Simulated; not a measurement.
Run report: CHSi₈, geometry relaxation (part 1 of 3)

The run: geometry relaxation of CHSi₈ (slab, 10 atoms in the cell). Method and program: DFT LDA, scalar-relativistic, plane waves, PAW, PAW set soft_1, spin-polarised.

The structure derives from a Materials Project entry. The input holds or restrains some coordinates. Forces given for the steps count only the free coordinates. Figures and captions count atoms from 1; the log counts them from 0 in places.

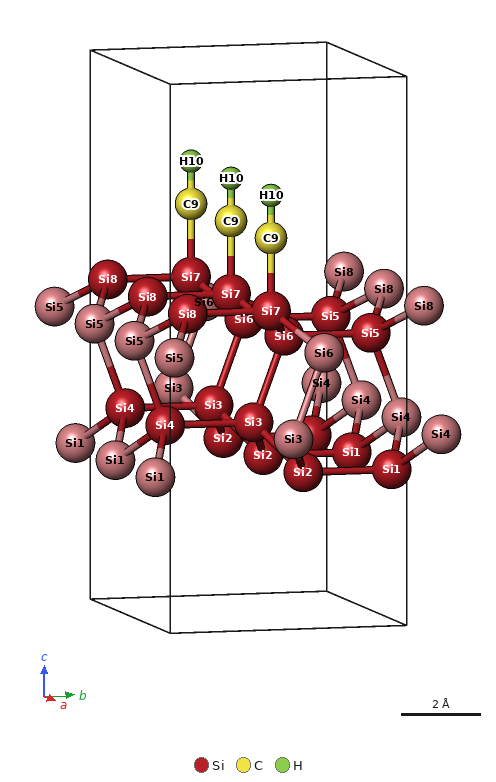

**Figure 1.** The input geometry (ball-and-stick view of the 2 × 1 repeat of the cell, with the vacuum cut short, seen slightly off an axis; neighbours outside the cell are drawn fainter; atoms are numbered from 1 in the order of the input). An atom can appear more than once, as a periodic image.

**Input file**
```yaml
crystal:
  lattice:
    - [3.8016851341, 0.0, 0.0]
    - [0.0, 6.2886938855, 0.0]
    - [0.0, 0.0, 20.7958973402]
  atoms:
    - { symbol: Si, position: [0.0, 0.9369639535, 0.1923456312] }
    - { symbol: Si, position: [0.0, 0.5630360465, 0.1923456312] }
    - { symbol: Si, position: [0.5, 0.4369639535, 0.245118154] }
    - { symbol: Si, position: [0.5, 0.0630360465, 0.245118154] }
    - { symbol: Si, position: [0.5, 0.9330298456, 0.3512004366] }
    - { symbol: Si, position: [0.5, 0.5669701544, 0.3512004366] }
    - { symbol: Si, position: [0.0, 0.4261576321, 0.3941112618] }
    - { symbol: Si, position: [0.0, 0.0738423679, 0.3941112618] }
    - { symbol: C, position: [0.0, 0.4261576321, 0.4845137084], spin: 1.0 }
    - { symbol: H, position: [0.0, 0.4261576321, 0.537408757] }
basis:
  ecutwfc: 420
kpoints:
  mp_grid: { grid: [7, 4, 1] }
hamiltonian:
  xc: lda
  pseudopotentials: { kind: paw, paw: { folder: soft_1 } }
scf:
  occupations: { method: gaussian, width: 0.05 }
output:
  forces: true
  eigenvalues: true
  populations: true
  write_density: true
  write_potential: true
  elf: true
  volumetric_format: npy
magnetization:
  spin_polarized: true
relax:
  adjacent_minimum: "off"
  f_tol: 0.025
  max_steps: 16
  constraints: [{ sites: [0, 1, 2, 3, 4, 5, 6, 7] }, { sites: [8, 9], fix: xy }]
efield:
  axis: 3
  dipole_correction: true
  ramp_width: 0.04
```

Machine: 2 threads of AMD EPYC (Zen 5), 32 GiB of memory available, shared host.

Command:
```bash
dft run input.yaml --threads 2 --pin off --max-ram 6144MiB --backend cpu --events-out ev --progress --plain --runs-dir out
```

**What the program printed**
```
Warning: [file] the record states the generating functional pbe (its physics header spells it `PBE`), which answers neither for hamiltonian.xc's functional nor for the lda family's — results may be inconsistent (PPs are generated against a specific XC)
Warning: [file] the record states the generating functional pbe (its physics header spells it `PBE`), which answers neither for hamiltonian.xc's functional nor for the lda family's — results may be inconsistent (PPs are generated against a specific XC)
Warning: [file] the record states the generating functional pbe (its physics header spells it `PBE`), which answers neither for hamiltonian.xc's functional nor for the lda family's — results may be inconsistent (PPs are generated against a specific XC)
Engine: dft, x86_64-unknown-linux-gnu
Pseudopotentials: kind: paw
Pseudopotential: Si, paw, valence charge 4, recommended cutoff 420 eV (normal), [file]
Pseudopotential: C, paw, valence charge 4, recommended cutoff 420 eV (normal), [file]
Pseudopotential: H, paw, valence charge 1, recommended cutoff 420 eV (normal), [file]
Functional definition: SPW92
  exchange = slater_x
  correlation = pw_c
Crystal: 10 atoms, lattice volume = 497.181 Å³
Basis set: ecut = 420 eV, 9765 PW (Γ)
Bands: 29, of which v1, the nominal top of the filled ones, is band 19 counted from 1 (18 counted from 0)
Symmetry: 2 space group operations
k-points: 12 of 28 (time reversal used)
Non-local potential: Si, projectors of the file, l = 0: 2, l = 1: 2, l = 2: 1
Non-local potential: C, projectors of the file, l = 0: 2, l = 1: 2, l = 2: 1
Non-local potential: H, projectors of the file, l = 0: 2, l = 1: 1
PAW form: soft (Blöchl's): semilocal exchange-correlation on the pseudo side does not see the compensation charge
PAW frozen core: Si, regenerated for the run's functional, and the local potential with it (the file was generated under x = pbe(κ = 0.804, μ = 0.2195149727645171), c = pbe(β = 0.06672455060314922))
PAW frozen core: C, regenerated for the run's functional, and the local potential with it (the file was generated under x = pbe(κ = 0.804, μ = 0.2195149727645171), c = pbe(β = 0.06672455060314922))
PAW one-centre angular grid: Si, 110 points (default); XC on 64 Gauss nodes
PAW one-centre angular grid: C, 110 points (default); XC on 64 Gauss nodes
PAW one-centre angular grid: H, 110 points (default); XC on 64 Gauss nodes
Initial density: superposition of atomic densities (neutral atoms: chi_scale 0, normalization atom)
Starting moments: Σ|m| = 1 μB on 1 of 10 sites
Initial wavefunctions: pseudopotential atomic-orbital guess
Functional: x = slater, c = lda
SCF iter   1: F=—  HF=-5122.621519 eV  |F-HF|=—  |Δ(HF+E_count)|=         —  Δρ=2.25e-2 (↑1.95e-2 ↓2.25e-2)  dr2=2.21e1  dr2_m=4.85e-2  M=0.699 μB ∫|m|=0.942 μB  β_m=0.30  ethr=3.10e-3  p=0.000 e·Å  D=2.98e-8 V/Å  ΔV_dip=-0.00 eV  dr2_dipole=4.83e0  V_vac-E_F(+/−)=6.93/6.93 eV  ⟨swp⟩=10.6  Hψ=5299  notcnv=0  defer=16
efield: sawtooth ramp at fractional position 0.8449 (placed from the atoms, in the widest stretch of the axis that holds none; the zero of the levels goes with the place), width 0.0400; the density the first Hamiltonian is built on has a dipole p = 0.000 e·Å; the dipole correction subtracts the counter field D = 2.98e-8 V/Å, which shifts the + side's vacuum level by -0.00 eV against the − side's; the planar-averaged density in the ramp window peaks in size at 8.8e-7 e/Å³
preconditioner: auto → LDOS  [metal: Δε(μ)=0.048 eV  Ē_g=8.076 eV  σ=0.050 eV  W_gap=0.44  n_scr=38 (ndim 8)  ℏωp=10.1 eV  f_vac=0.526  D(μ)=3.45/eV (n_scr^D=12)]
spin=Collinear: LDOS preconditioning applied to the charge; magnetization (m = ρ↑ − ρ↓) channel mixes plain (no charge-response kernel on spin).
SCF iter   2: F=—  HF=-5120.953108 eV  |F-HF|=—  |Δ(HF+E_count)|=    1.67e0  Δρ=1.35e-2 (↑1.31e-2 ↓1.35e-2)  dr2=1.05e1  dr2_m=2.87e-2  M=0.768 μB ∫|m|=1.112 μB  β_m=1.00  ethr=3.10e-3  p=0.053 e·Å  D=1.95e-2 V/Å  ΔV_dip=-0.40 eV  dr2_dipole=3.01e0  V_vac-E_F(+/−)=6.08/6.49 eV  ⟨swp⟩=3.2  Hψ=1559  notcnv=0  defer=81  κ⁻¹=1.0e0(r=1)
SCF iter   3: F=—  HF=-5119.936124 eV  |F-HF|=—  |Δ(HF+E_count)|=    1.02e0  Δρ=3.28e-3 (↑3.15e-3 ↓3.28e-3)  dr2=4.38e-1  dr2_m=2.75e-3  M=0.751 μB ∫|m|=1.106 μB  β_m=0.30  ethr=3.10e-3  p=0.103 e·Å  D=3.74e-2 V/Å  ΔV_dip=-0.78 eV  dr2_dipole=7.28e-4  V_vac-E_F(+/−)=4.60/5.38 eV  ⟨swp⟩=3.3  Hψ=1385  notcnv=0  defer=81  κ⁻¹=2.3e-2(r=2)
SCF iter   4: F=—  HF=-5119.898219 eV  |F-HF|=—  |Δ(HF+E_count)|=   3.79e-2  Δρ=2.00e-3 (↑2.00e-3 ↓1.76e-3)  dr2=1.41e-1  dr2_m=3.58e-3  M=0.756 μB ∫|m|=1.179 μB  β_m=1.00  ethr=1.18e-3  p=0.074 e·Å  D=2.71e-2 V/Å  ΔV_dip=-0.56 eV  dr2_dipole=3.43e-2  V_vac-E_F(+/−)=4.85/5.42 eV  ⟨swp⟩=2.5  Hψ=1067  notcnv=0  defer=83  κ⁻¹=1.8e-3(r=3)
SCF iter   5: F=—  HF=-5119.890510 eV  |F-HF|=—  |Δ(HF+E_count)|=   7.71e-3  Δρ=1.36e-3 (↑1.03e-3 ↓1.36e-3)  dr2=4.63e-2  dr2_m=3.50e-3  M=0.863 μB ∫|m|=1.298 μB  β_m=1.00  ethr=3.82e-4  p=0.064 e·Å  D=2.34e-2 V/Å  ΔV_dip=-0.49 eV  dr2_dipole=9.92e-3  V_vac-E_F(+/−)=4.67/5.16 eV  ⟨swp⟩=3.1  Hψ=1105  notcnv=0  defer=85  κ⁻¹=3.9e-4(r=4)
SCF iter   6: F=—  HF=-5119.895797 eV  |F-HF|=—  |Δ(HF+E_count)|=   5.29e-3  Δρ=1.32e-3 (↑6.91e-4 ↓1.32e-3)  dr2=5.85e-2  dr2_m=3.24e-3  M=0.971 μB ∫|m|=1.415 μB  β_m=1.00  ethr=1.25e-4  p=0.057 e·Å  D=2.08e-2 V/Å  ΔV_dip=-0.43 eV  dr2_dipole=2.09e-2  V_vac-E_F(+/−)=4.63/5.07 eV  ⟨swp⟩=1.2  Hψ=615  notcnv=0  defer=85  κ⁻¹=3.7e-5(r=5)
SCF iter   7: F=—  HF=-5119.899386 eV  |F-HF|=—  |Δ(HF+E_count)|=   3.59e-3  Δρ=1.21e-3 (↑5.73e-4 ↓1.21e-3)  dr2=6.18e-2  dr2_m=2.30e-3  M=1.053 μB ∫|m|=1.513 μB  β_m=1.00  ethr=1.25e-4  p=0.056 e·Å  D=2.04e-2 V/Å  ΔV_dip=-0.42 eV  dr2_dipole=2.35e-2  V_vac-E_F(+/−)=4.61/5.03 eV  ⟨swp⟩=1.1  Hψ=613  notcnv=0  defer=85  κ⁻¹=6.0e-6(r=6)
SCF iter   8: F=—  HF=-5119.905353 eV  |F-HF|=—  |Δ(HF+E_count)|=   5.97e-3  Δρ=1.23e-3 (↑7.06e-4 ↓1.23e-3)  dr2=1.07e-1  dr2_m=1.39e-3  M=1.110 μB ∫|m|=1.587 μB  β_m=1.00  ethr=1.25e-4  p=0.055 e·Å  D=2.02e-2 V/Å  ΔV_dip=-0.42 eV  dr2_dipole=4.14e-2  V_vac-E_F(+/−)=4.61/5.03 eV  ⟨swp⟩=1.0  Hψ=622  notcnv=0  defer=85  κ⁻¹=5.3e-6(r=7)
SCF iter   9: F=—  HF=-5119.904032 eV  |F-HF|=—  |Δ(HF+E_count)|=   1.32e-3  Δρ=7.69e-4 (↑5.12e-4 ↓7.69e-4)  dr2=4.27e-2  dr2_m=7.05e-4  M=1.134 μB ∫|m|=1.640 μB  β_m=1.00  ethr=1.25e-4  p=0.058 e·Å  D=2.12e-2 V/Å  ΔV_dip=-0.44 eV  dr2_dipole=1.65e-2  V_vac-E_F(+/−)=4.59/5.03 eV  ⟨swp⟩=1.0  Hψ=625  notcnv=0  defer=85  κ⁻¹=2.9e-6(r=8)
SCF iter  10: F=—  HF=-5119.904317 eV  |F-HF|=—  |Δ(HF+E_count)|=   2.86e-4  Δρ=5.95e-4 (↑4.49e-4 ↓5.95e-4)  dr2=2.21e-2  dr2_m=4.28e-4  M=1.154 μB ∫|m|=1.683 μB  β_m=1.20  ethr=1.15e-4  p=0.061 e·Å  D=2.22e-2 V/Å  ΔV_dip=-0.46 eV  dr2_dipole=8.61e-3  V_vac-E_F(+/−)=4.55/5.01 eV  ⟨swp⟩=1.0  Hψ=649  notcnv=0  defer=86
Mixer restart at iter 10: flushing history
spin-set hold released at iteration 10 (site moments contracting): the magnetisation degrees of freedom join the quasi-Newton model from the next iteration; the mixer history was flushed
SCF iter  11: F=—  HF=-5119.904445 eV  |F-HF|=—  |Δ(HF+E_count)|=   1.28e-4  Δρ=3.85e-4 (↑3.18e-4 ↓3.85e-4)  dr2=7.96e-3  dr2_m=2.49e-4  M=1.174 μB ∫|m|=1.728 μB  β_m=0.65  ethr=5.96e-5  p=0.065 e·Å  D=2.36e-2 V/Å  ΔV_dip=-0.49 eV  dr2_dipole=2.80e-3  V_vac-E_F(+/−)=4.53/5.02 eV  ⟨swp⟩=1.0  Hψ=628  notcnv=0  defer=86
density mixer auto → msr1: a metal under ldos (density of states about μ 0.76 of a free-electron gas's, 38 screened modes)
SCF iter  12: F=—  HF=-5119.905469 eV  |F-HF|=—  |Δ(HF+E_count)|=   1.02e-3  Δρ=1.80e-4 (↑1.80e-4 ↓1.46e-4)  dr2=7.35e-4  dr2_m=2.35e-5  M=1.209 μB ∫|m|=1.817 μB  β_m=0.82  ethr=2.15e-5  p=0.073 e·Å  D=2.64e-2 V/Å  ΔV_dip=-0.55 eV  dr2_dipole=1.30e-4  V_vac-E_F(+/−)=4.47/5.02 eV  ⟨swp⟩=2.0  Hψ=994  notcnv=0  defer=86
SCF iter  13: F=—  HF=-5119.905555 eV  |F-HF|=—  |Δ(HF+E_count)|=   8.62e-5  Δρ=5.52e-5 (↑5.30e-5 ↓5.52e-5)  dr2=1.39e-4  dr2_m=2.28e-6  M=1.203 μB ∫|m|=1.815 μB  β_m=0.81  ethr=1.99e-6  p=0.073 e·Å  D=2.65e-2 V/Å  ΔV_dip=-0.55 eV  dr2_dipole=3.35e-5  V_vac-E_F(+/−)=4.46/5.01 eV  ⟨swp⟩=2.3  Hψ=997  notcnv=0  defer=86
SCF iter  14: F=—  HF=-5119.905559 eV  |F-HF|=—  |Δ(HF+E_count)|=   4.52e-6  Δρ=2.19e-5 (↑2.19e-5 ↓1.60e-5)  dr2=7.46e-6  dr2_m=5.07e-7  M=1.200 μB ∫|m|=1.813 μB  β_m=0.80  ethr=4.22e-8  p=0.073 e·Å  D=2.64e-2 V/Å  ΔV_dip=-0.55 eV  dr2_dipole=2.17e-7  V_vac-E_F(+/−)=4.46/5.01 eV  ⟨swp⟩=24.5  Hψ=8917  notcnv=0
iter 15 did not close the SCF: its close was put off for the exchange–correlation potential of the local minority spin (scf_convergence_deferred on its scf_iter line)
SCF iter  15: F=-5119.905562 eV  HF=-5119.905563 eV  |F-HF|=1.06e-6  |Δ(HF+E_count)|=   3.76e-6  Δρ=9.80e-6 (↑9.80e-6 ↓6.89e-6)  dr2=2.07e-6  dr2_m=1.67e-7  M=1.200 μB ∫|m|=1.814 μB  β_m=0.76  ethr=2.02e-8  p=0.073 e·Å  D=2.64e-2 V/Å  ΔV_dip=-0.55 eV  dr2_dipole=2.40e-7  V_vac-E_F(+/−)=4.46/5.01 eV  ⟨swp⟩=15.8  Hψ=6336  notcnv=0
iter 16 did not close the SCF: its close was put off for an unfilled level that stood over its bar (scf_convergence_deferred on its scf_iter line)
SCF iter  16: F=-5119.905564 eV  HF=-5119.905564 eV  |F-HF|=6.41e-8  |Δ(HF+E_count)|=   5.95e-7  Δρ=4.91e-6 (↑4.91e-6 ↓3.39e-6)  dr2=2.62e-7  dr2_m=6.25e-8  M=1.200 μB ∫|m|=1.814 μB  β_m=0.77  ethr=5.61e-9  p=0.073 e·Å  D=2.64e-2 V/Å  ΔV_dip=-0.55 eV  dr2_dipole=4.84e-8  V_vac-E_F(+/−)=4.46/5.01 eV  ⟨swp⟩=11.8  Hψ=5523  notcnv=0
iter 17 did not close the SCF: its close was put off for an unfilled level that stood over its bar (scf_convergence_deferred on its scf_iter line)
SCF iter  17: F=-5119.905564 eV  HF=-5119.905564 eV  |F-HF|=1.76e-8  |Δ(HF+E_count)|=   2.24e-7  Δρ=2.35e-6 (↑2.35e-6 ↓1.83e-6)  dr2=4.79e-8  dr2_m=1.79e-8  M=1.200 μB ∫|m|=1.815 μB  β_m=0.83  ethr=7.09e-10  p=0.073 e·Å  D=2.64e-2 V/Å  ΔV_dip=-0.55 eV  dr2_dipole=1.24e-8  V_vac-E_F(+/−)=4.46/5.01 eV  ⟨swp⟩=9.9  Hψ=5057  notcnv=0
SCF iter  18: F=-5119.905564 eV  HF=-5119.905564 eV  |F-HF|=5.33e-9  |Δ(HF+E_count)|=   5.61e-8  Δρ=9.24e-7 (↑9.24e-7 ↓9.21e-7)  dr2=1.16e-8  dr2_m=3.13e-9  M=1.200 μB ∫|m|=1.815 μB  ethr=1.29e-10  p=0.073 e·Å  D=2.64e-2 V/Å  ΔV_dip=-0.55 eV  dr2_dipole=1.15e-9  V_vac-E_F(+/−)=4.46/5.01 eV  ⟨swp⟩=8.7  Hψ=4781  notcnv=0
SCF 1 converged in 18 iterations: F = -5119.905564 eV  dr2 = 1.16e-8
  greatest PAW one-centre occupation: 0.681 electrons in one spin orbital (limit 2), on the C atom at site 8 (counted from 0), in its partial waves of l = 0
relax step   1: F+E_penalty+E_count = -5119.90556398 eV  Δ(F+E_penalty+E_count) = +0.000e0 eV  max|allowed force component| = 2.224e0 eV/Å  Δτ_max = 0.0000 Å  (18 SCF iters, dr2 threshold 1.56e-5 eV, accepted)
Initial density: handed on by an earlier stage of this run
Starting moments: Σ|m| = 1 μB on 1 of 10 sites; this step starts from the density that it was given
Initial wavefunctions: those handed on with the density
iter 1 solved again at ethr=5.17e-4 eV; its pass at ethr=3.10e-3 eV (dr2=1.91e-1 eV) is discarded
```

The LDA relaxation behind this (10 atoms in its input) needed 63 s of wall time on 2 threads of AMD EPYC 9R45 (Zen 5). The machine was shared with other jobs. The program was a development build.
